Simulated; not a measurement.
# ScF3 (R-3c): the host for defect calculations, part 3 of 3

Aim: the runs on the perfect crystal ScF3 (R-3c) that a defect calculation needs first.

Plane-wave PAW DFT, LDA; relaxation of the host's cell and atoms (the session's first sound run).

So far: Starting point; Host cell relaxation; Primitive cell on a dense mesh; Self-consistent run; Defect free supercell relaxed from its symmetric sites.

## Step 6: Defect free supercell relaxed from displaced atoms

This step: plane-wave PAW DFT, LDA; relaxation of the defect-free supercell from random displacements, a test of the host's stability.

pristine.rattled/input.yaml reads:

```yaml
crystal:
  lattice:
    - [5.6186340254, 3.2439198999, 9.1725937609]
    - [-5.6186340254, 3.2439198999, 9.1725937609]
    - [0.0, -6.4878397012, 9.1725937958]
  atoms:
    - { symbol: Sc, position: [0.25, 0.25, 0.25] }
    - { symbol: Sc, position: [0.0, 0.0, 0.0] }
    - { symbol: F, position: [0.3715965122, 0.125, 0.3784034878] }
    - { symbol: F, position: [0.125, 0.3784034878, 0.3715965122] }
    - { symbol: F, position: [0.3784034878, 0.3715965122, 0.125] }
    - { symbol: F, position: [0.1284034878, 0.375, 0.1215965122] }
    - { symbol: F, position: [0.375, 0.1215965122, 0.1284034878] }
    - { symbol: F, position: [0.1215965122, 0.1284034878, 0.375] }
    - { symbol: Sc, position: [0.25, 0.25, 0.75] }
    - { symbol: Sc, position: [0.0, 0.0, 0.5] }
    - { symbol: F, position: [0.3715965122, 0.125, 0.8784034878] }
    - { symbol: F, position: [0.125, 0.3784034878, 0.8715965122] }
    - { symbol: F, position: [0.3784034878, 0.3715965122, 0.625] }
    - { symbol: F, position: [0.1284034878, 0.375, 0.6215965122] }
    - { symbol: F, position: [0.375, 0.1215965122, 0.6284034878] }
    - { symbol: F, position: [0.1215965122, 0.1284034878, 0.875] }
    - { symbol: Sc, position: [0.25, 0.75, 0.25] }
    - { symbol: Sc, position: [0.0, 0.5, 0.0] }
    - { symbol: F, position: [0.3715965122, 0.625, 0.3784034878] }
    - { symbol: F, position: [0.125, 0.8784034878, 0.3715965122] }
    - { symbol: F, position: [0.3784034878, 0.8715965122, 0.125] }
    - { symbol: F, position: [0.1284034878, 0.875, 0.1215965122] }
    - { symbol: F, position: [0.375, 0.6215965122, 0.1284034878] }
    - { symbol: F, position: [0.1215965122, 0.6284034878, 0.375] }
    - { symbol: Sc, position: [0.25, 0.75, 0.75] }
    - { symbol: Sc, position: [0.0, 0.5, 0.5] }
    - { symbol: F, position: [0.3715965122, 0.625, 0.8784034878] }
    - { symbol: F, position: [0.125, 0.8784034878, 0.8715965122] }
    - { symbol: F, position: [0.3784034878, 0.8715965122, 0.625] }
    - { symbol: F, position: [0.1284034878, 0.875, 0.6215965122] }
    - { symbol: F, position: [0.375, 0.6215965122, 0.6284034878] }
    - { symbol: F, position: [0.1215965122, 0.6284034878, 0.875] }
    - { symbol: Sc, position: [0.75, 0.25, 0.25] }
    - { symbol: Sc, position: [0.5, 0.0, 0.0] }
    - { symbol: F, position: [0.8715965122, 0.125, 0.3784034878] }
    - { symbol: F, position: [0.625, 0.3784034878, 0.3715965122] }
    - { symbol: F, position: [0.8784034878, 0.3715965122, 0.125] }
    - { symbol: F, position: [0.6284034878, 0.375, 0.1215965122] }
    - { symbol: F, position: [0.875, 0.1215965122, 0.1284034878] }
    - { symbol: F, position: [0.6215965122, 0.1284034878, 0.375] }
    - { symbol: Sc, position: [0.75, 0.25, 0.75] }
    - { symbol: Sc, position: [0.5, 0.0, 0.5] }
    - { symbol: F, position: [0.8715965122, 0.125, 0.8784034878] }
    - { symbol: F, position: [0.625, 0.3784034878, 0.8715965122] }
    - { symbol: F, position: [0.8784034878, 0.3715965122, 0.625] }
    - { symbol: F, position: [0.6284034878, 0.375, 0.6215965122] }
    - { symbol: F, position: [0.875, 0.1215965122, 0.6284034878] }
    - { symbol: F, position: [0.6215965122, 0.1284034878, 0.875] }
    - { symbol: Sc, position: [0.75, 0.75, 0.25] }
    - { symbol: Sc, position: [0.5, 0.5, 0.0] }
    - { symbol: F, position: [0.8715965122, 0.625, 0.3784034878] }
    - { symbol: F, position: [0.625, 0.8784034878, 0.3715965122] }
    - { symbol: F, position: [0.8784034878, 0.8715965122, 0.125] }
    - { symbol: F, position: [0.6284034878, 0.875, 0.1215965122] }
    - { symbol: F, position: [0.875, 0.6215965122, 0.1284034878] }
    - { symbol: F, position: [0.6215965122, 0.6284034878, 0.375] }
    - { symbol: Sc, position: [0.75, 0.75, 0.75] }
    - { symbol: Sc, position: [0.5, 0.5, 0.5] }
    - { symbol: F, position: [0.8715965122, 0.625, 0.8784034878] }
    - { symbol: F, position: [0.625, 0.8784034878, 0.8715965122] }
    - { symbol: F, position: [0.8784034878, 0.8715965122, 0.625] }
    - { symbol: F, position: [0.6284034878, 0.875, 0.6215965122] }
    - { symbol: F, position: [0.875, 0.6215965122, 0.6284034878] }
    - { symbol: F, position: [0.6215965122, 0.6284034878, 0.875] }
basis:
  ecutwfc: 420
  xc_grid: 2
hamiltonian:
  xc: lda
kpoints:
  mp_grid: { grid: [1, 1, 1] }
scf:
  occupations: { method: fermi_dirac, width: 0.01 }
  max_iter: 80
output:
  forces: true
relax:
  f_tol: 0.01
  max_steps: 120
  random_displacement: { amplitude: 0.08, seed: 7814 }
checkpoint:
  write: "../pristine.rattled.run"
  compress: false
  write_wavefunctions: false
  write_every: 100000
```

Run with:

```sh
$ dft run input.yaml --threads 4 --pin off --max-ram 7536MiB --backend cpu --events-out ev --progress --plain --runs-dir out
```

Numbers of over 12 decimals in the logs are rounded to 6 here.

Log:

```text
[...]
Crystal: 64 atoms, lattice volume = 1003.100 Å³
Basis set: ecut = 420 eV, 19603 PW (Γ), exchange–correlation on 160×160×160 points (8 copies of the dense FFT grid, shifted against one another)
Bands: 320, of which v1, the nominal top of the filled ones, is band 256 counted from 1 (255 counted from 0)
Symmetry: 1 space group operations
k-points: 1
[...]
SCF iter   1: F=—  HF=-71643.313799 eV  |F-HF|=—  |Δ(HF+E_count)|=         —  Δρ=1.81e-2  dr2=2.35e0  ethr=1.77e-3  ⟨swp⟩=4.0  Hψ=1117  notcnv=0  defer=15
[...]
SCF iter   7: F=-71642.657218 eV  HF=-71642.657217 eV  |F-HF|=1.37e-6  |Δ(HF+E_count)|=   2.16e-5  Δρ=9.51e-6  dr2=1.24e-6  ethr=4.88e-10  ⟨swp⟩=4.0  Hψ=871  notcnv=0
SCF 1 converged in 7 iterations: F = -71642.657218 eV  dr2 = 1.24e-6
[...]
relax step   1: F+E_penalty+E_count = -71642.65721843 eV  Δ(F+E_penalty+E_count) = +0.000e0 eV  max|allowed force component| = 3.039e0 eV/Å  Δτ_max = 0.0000 Å  (7 SCF iters, dr2 threshold 2.50e-6 eV, accepted)
[...]
relax step   2: F+E_penalty+E_count = -71644.19056597 eV  Δ(F+E_penalty+E_count) = -1.533e0 eV  max|allowed force component| = 1.631e0 eV/Å  Δτ_max = 0.0612 Å  (6 SCF iters, dr2 threshold 1.00e-4 eV, accepted)
relax step   3: F+E_penalty+E_count = -71644.75105661 eV  Δ(F+E_penalty+E_count) = -5.605e-1 eV  max|allowed force component| = 2.888e-2 eV/Å  Δτ_max = 0.0682 Å  (6 SCF iters, dr2 threshold 1.00e-4 eV, accepted)
relax step   4: F+E_penalty+E_count = -71644.75105792 eV  Δ(F+E_penalty+E_count) = -1.311e-6 eV  max|allowed force component| = 2.883e-2 eV/Å  Δτ_max = 0.0000 Å  (4 SCF iters, accepted)
SCF iter   1: F=—  HF=-71644.751264 eV  |F-HF|=—  |Δ(HF+E_count)|=         —  Δρ=9.40e-4  dr2=2.99e-3  ethr=2.34e-5  ⟨swp⟩=2.0  Hψ=532  notcnv=0  defer=58
[...]
SCF iter   6: F=-71644.752847 eV  HF=-71644.752847 eV  |F-HF|=2.77e-8  |Δ(HF+E_count)|=   1.63e-7  Δρ=2.02e-6  dr2=3.70e-8  ethr=1.95e-11  ⟨swp⟩=3.0  Hψ=836  notcnv=0
SCF 5 converged in 6 iterations: F = -71644.752847 eV  dr2 = 3.70e-8
relax step   5: F+E_penalty+E_count = -71644.75284694 eV  Δ(F+E_penalty+E_count) = -1.789e-3 eV  max|allowed force component| = 1.736e-3 eV/Å  Δτ_max = 0.0174 Å  (6 SCF iters, accepted)
SCF converged after 6 iterations
Free energy (F): -71644.752847 eV
[...]
Internal energy: -71644.752847 eV  (E = F + TS)
E sigma→0 (E₀):  -71644.752847 eV
Fermi energy:    2.806793 eV
[...]
--- Forces (eV/Å), atoms counted from 1 ---
  atom   1  Sc    -0.00013447     0.00008651    -0.00002439
  atom   2  Sc     0.00015534    -0.00006987    -0.00001833
  atom   3  F     -0.00080388    -0.00106372    -0.00037381
  atom   4  F     -0.00027559     0.00024866     0.00063250
  atom   5  F      0.00102618     0.00010384     0.00010078
  atom   6  F     -0.00042847     0.00100909     0.00077908
  atom   7  F     -0.00005815    -0.00043405     0.00022896
  atom   8  F     -0.00110796     0.00082816    -0.00066465
  atom   9  Sc    -0.00029843    -0.00011210     0.00002897
  atom  10  Sc    -0.00000841     0.00007698     0.00008637
  atom  11  F     -0.00064815    -0.00079897     0.00052992
  atom  12  F     -0.00054623     0.00030613    -0.00002755
  atom  13  F      0.00082586    -0.00036265     0.00066944
  atom  14  F      0.00073011     0.00123451     0.00039363
  atom  15  F      0.00060956    -0.00081752     0.00059106
  atom  16  F     -0.00056409    -0.00023544     0.00020081
  atom  17  Sc     0.00009259    -0.00005062    -0.00014556
  atom  18  Sc    -0.00029158    -0.00020678    -0.00005955
  atom  19  F     -0.00006149    -0.00135447    -0.00030979
  atom  20  F      0.00003556     0.00098104     0.00020354
  atom  21  F      0.00070157     0.00010486    -0.00043296
  atom  22  F      0.00074696     0.00075758    -0.00054370
  atom  23  F      0.00101573    -0.00110864     0.00031713
  atom  24  F     -0.00173573     0.00017129    -0.00032608
  atom  25  Sc     0.00008697    -0.00007444    -0.00023964
  atom  26  Sc    -0.00004978    -0.00009769     0.00007562
  atom  27  F     -0.00102839    -0.00052323     0.00099658
  atom  28  F     -0.00070287     0.00102909    -0.00045437
  atom  29  F      0.00078904    -0.00017374    -0.00011273
  atom  30  F      0.00058636     0.00115723    -0.00016386
  atom  31  F      0.00089098    -0.00044291     0.00058958
  atom  32  F     -0.00039343    -0.00009571    -0.00025317
  atom  33  Sc     0.00003983    -0.00014227    -0.00017435
  atom  34  Sc    -0.00004323    -0.00013104     0.00008643
  atom  35  F      0.00022431    -0.00058170    -0.00100628
  atom  36  F      0.00036919     0.00038932     0.00048412
  atom  37  F      0.00128168    -0.00040337    -0.00003898
  atom  38  F      0.00016947     0.00005907     0.00005481
  atom  39  F      0.00028885    -0.00072158    -0.00064923
  atom  40  F     -0.00084921    -0.00074132     0.00029385
[...]
atom  53  F      0.00032884     0.00052945    -0.00067262
  atom  54  F      0.00019277     0.00033465    -0.00029807
  atom  55  F     -0.00028469    -0.00055860    -0.00033705
  atom  56  F     -0.00129070     0.00024895    -0.00033830
  atom  57  Sc    -0.00020601     0.00011618     0.00021637
  atom  58  Sc     0.00000697    -0.00002775    -0.00023189
  atom  59  F     -0.00050198    -0.00035915     0.00004930
  atom  60  F     -0.00088378     0.00072172    -0.00022965
  atom  61  F      0.00100422     0.00012385     0.00015262
  atom  62  F      0.00084027     0.00029422    -0.00088206
  atom  63  F      0.00057052    -0.00105789     0.00039055
  atom  64  F      0.00025275    -0.00039221     0.00063419
  max |Σ_I F_I| component: 3.45e-5 eV/Å
--- Relaxed structure (5 steps of the walk, 5 accepted, 0 SCFs on fresh bases) ---
  F+E_penalty+E_count = -71644.75284694 eV   max|allowed force component| = 1.736e-3 eV/Å
  atoms:
    - { symbol: Sc, position: [0.250259, 0.250987, 0.250126] }
    - { symbol: Sc, position: [0.000221, 0.001040, 0.000171] }
    - { symbol: F, position: [0.371158, 0.126406, 0.379226] }
    - { symbol: F, position: [0.124401, 0.379798, 0.371313] }
    - { symbol: F, position: [0.378591, 0.372662, 0.125557] }
    - { symbol: F, position: [0.129471, 0.375478, 0.120914] }
    - { symbol: F, position: [0.376053, 0.122172, 0.128945] }
    - { symbol: F, position: [0.121910, 0.129333, 0.374843] }
    - { symbol: Sc, position: [0.250276, 0.250979, 0.750112] }
    - { symbol: Sc, position: [0.000182, 0.001060, 0.500174] }
    - { symbol: F, position: [0.371069, 0.126233, 0.879321] }
    - { symbol: F, position: [0.125485, 0.380712, 0.870380] }
    - { symbol: F, position: [0.379604, 0.371650, 0.624585] }
    - { symbol: F, position: [0.129418, 0.375616, 0.620968] }
    - { symbol: F, position: [0.375074, 0.121357, 0.629740] }
    - { symbol: F, position: [0.120833, 0.130426, 0.875547] }
    - { symbol: Sc, position: [0.250208, 0.751051, 0.250169] }
    - { symbol: Sc, position: [0.000294, 0.501004, 8.847506648851367e-5] }
    - { symbol: F, position: [0.371587, 0.625903, 0.378778] }
    - { symbol: F, position: [0.124867, 0.879268, 0.371964] }
    - { symbol: F, position: [0.378686, 0.872574, 0.125667] }
    - { symbol: F, position: [0.128885, 0.876357, 0.121504] }
    - { symbol: F, position: [0.375408, 0.622926, 0.128276] }
    - { symbol: F, position: [0.121926, 0.629322, 0.374726] }
    - { symbol: Sc, position: [0.250220, 0.751065, 0.750130] }
    - { symbol: Sc, position: [0.000262, 0.500975, 0.500139] }
    - { symbol: F, position: [0.371602, 0.625750, 0.878730] }
    - { symbol: F, position: [0.125984, 0.880143, 0.871061] }
    - { symbol: F, position: [0.379579, 0.871709, 0.624596] }
    - { symbol: F, position: [0.128779, 0.876217, 0.621585] }
    - { symbol: F, position: [0.374443, 0.621923, 0.629260] }
    - { symbol: F, position: [0.120875, 0.630403, 0.875675] }
    - { symbol: Sc, position: [0.750224, 0.251092, 0.250112] }
    - { symbol: Sc, position: [0.500269, 0.000979, 0.000144] }
    - { symbol: F, position: [0.871527, 0.126092, 0.378820] }
    - { symbol: F, position: [0.625802, 0.380274, 0.370918] }
    - { symbol: F, position: [0.879514, 0.371794, 0.124551] }
    - { symbol: F, position: [0.628897, 0.376249, 0.121429] }
    - { symbol: F, position: [0.874627, 0.121922, 0.129290] }
    - { symbol: F, position: [0.620991, 0.130322, 0.375545] }
    - { symbol: Sc, position: [0.750197, 0.251031, 0.750185] }
    - { symbol: Sc, position: [0.500288, 0.001014, 0.500085] }
    - { symbol: F, position: [0.871401, 0.125702, 0.878998] }
    - { symbol: F, position: [0.625024, 0.379302, 0.871898] }
    - { symbol: F, position: [0.878710, 0.372517, 0.625625] }
    - { symbol: F, position: [0.628870, 0.376221, 0.621495] }
    - { symbol: F, position: [0.875446, 0.122752, 0.628479] }
    - { symbol: F, position: [0.621667, 0.129563, 0.874714] }
    - { symbol: Sc, position: [0.750297, 0.750970, 0.250130] }
    - { symbol: Sc, position: [0.500195, 0.501064, 0.000135] }
    - { symbol: F, position: [0.871026, 0.626346, 0.379392] }
    - { symbol: F, position: [0.625372, 0.880617, 0.370489] }
    - { symbol: F, position: [0.879673, 0.871591, 0.124817] }
    - { symbol: F, position: [0.629585, 0.875660, 0.120847] }
    - { symbol: F, position: [0.875226, 0.621261, 0.129839] }
    - { symbol: F, position: [0.620967, 0.630299, 0.375628] }
    - { symbol: Sc, position: [0.750248, 0.751005, 0.750121] }
    - { symbol: Sc, position: [0.500218, 0.501042, 0.500146] }
    - { symbol: F, position: [0.871085, 0.626306, 0.879291] }
    - { symbol: F, position: [0.624537, 0.879700, 0.871432] }
    - { symbol: F, position: [0.878592, 0.872657, 0.625561] }
    - { symbol: F, position: [0.629442, 0.875800, 0.620920] }
    - { symbol: F, position: [0.876013, 0.622282, 0.628844] }
    - { symbol: F, position: [0.621708, 0.629556, 0.874607] }
```

Elapsed: 12 s, on 4 threads of Intel Xeon 6975P-C (Granite Rapids), shared host; peak memory 1.2 GiB.

The steps of the relaxation:

| step | energy less that of the first step (eV) | largest force component (eV/Å) |
| --- | --- | --- |
| 1 | 0.0000 | 3.0395 |
| 2 | -1.5333 | 1.6312 |
| 3 | -2.0938 | 0.0289 |
| 4 | -2.0938 | 0.0288 |
| 5 | -2.0956 | 0.0017 |

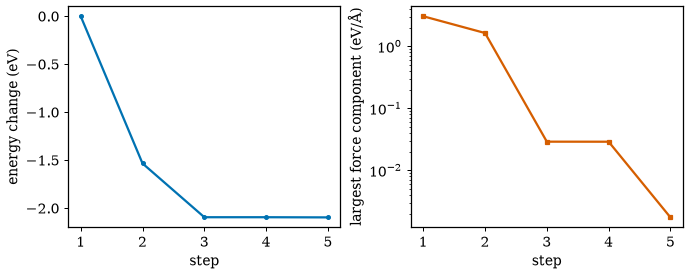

Energy and largest force along the relaxation.

The atoms that moved most (Å, from the sites as typed, ahead of the random displacement, the mean shift of all atoms taken out):

| atom | dx | dy | dz | length |
| --- | --- | --- | --- | --- |
| F12 | -0.006 | 0.014 | 0.002 | 0.015 |
| F55 | 0.008 | -0.013 | -0.001 | 0.015 |
| F15 | 0.006 | -0.012 | -0.002 | 0.014 |
| F52 | -0.006 | 0.012 | 0.001 | 0.014 |
| F13 | 0.011 | 0.004 | -0.005 | 0.013 |
| F32 | -0.011 | -0.003 | 0.005 | 0.012 |
| F16 | -0.011 | -0.003 | 0.004 | 0.012 |
| F53 | 0.012 | 0.002 | -0.003 | 0.012 |

The relaxation ends 33 meV an atom lower than the displaced start, with a largest force component of 0.0017 eV/Å.

## Step 7: Summary of results

```yaml
primitive_cell_vectors_lengths: 5.618, 5.618, 5.618 Å
supercell_relaxed_in_its_symmetry_less_the_displaced_and_relaxed_one: 0.000 eV
energy_an_atom_at_the_zone_centre_alone_less_that_on_the_dense_mesh: 0.002 eV
```

In words: Step 2: The cell shrank by 4.3 % in volume. Step 2: From the first step to the last the energy fell by 0.102 eV, across changes of basis, and the largest move was 0.09 Å (F8 and 5 other atoms alike). Step 6: The energy fell by 2.096 eV from the randomly displaced start; against the sites as typed, F12 ends farthest off, by 0.02 Å, once the mean shift is taken out. The displaced cell ends within 0.01 eV of the symmetric one relaxed in its symmetry, so no lower structure shows in this supercell. All at zero temperature.

[Logs are printed without paths, hosts, clocks, repeated set-up lines and the standing remarks that a program may print on its own settings, such as how far it seeks lower states.]

[Hosts, paths, dates, database ids (printed as entryN), source tags and the programs' standing remarks are cut or masked in the printed files.]

[Runs of the host that timed out are not shown.]

[For some hosts the program warned that the k-mesh of the response run may be too coarse for force constants and the static dielectric constant; such warnings are not always shown.]
